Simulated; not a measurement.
# Relaxation around Mg on the Li site in LiF

Mg on the Li site in LiF, a crystal with space group Fm3̄m: charge state −1, in a supercell of 54 atoms. The atoms were relaxed with PBEsol.

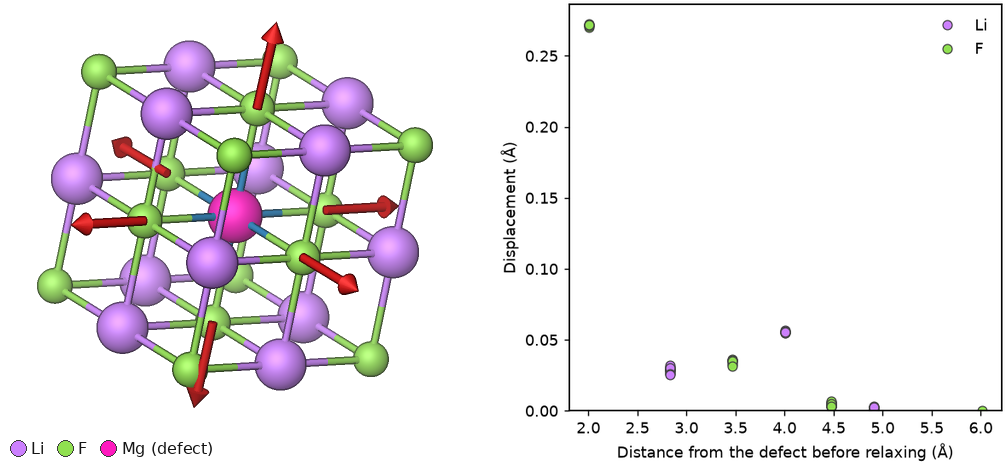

Left: the surroundings of the defect before relaxing, with arrows 6 times as long as the displacements. Right: how far each other atom moves.

The nearest neighbours of the Mg atom are six F. Their distance from it grows from 2.00 to 2.27 Å on average. The largest displacement of another atom is 0.27 Å; beyond 4.2 Å, half the shortest distance between a defect and its periodic image, no atom moves by more than 0.01 Å.

Measured cost: 22 s on 4 threads of Arm Neoverse V1, shared host (relaxation of atoms, PBEsol, Li26MgF27, 54 atoms, charge -1, k-mesh 1×1×1, cutoff 420 eV).
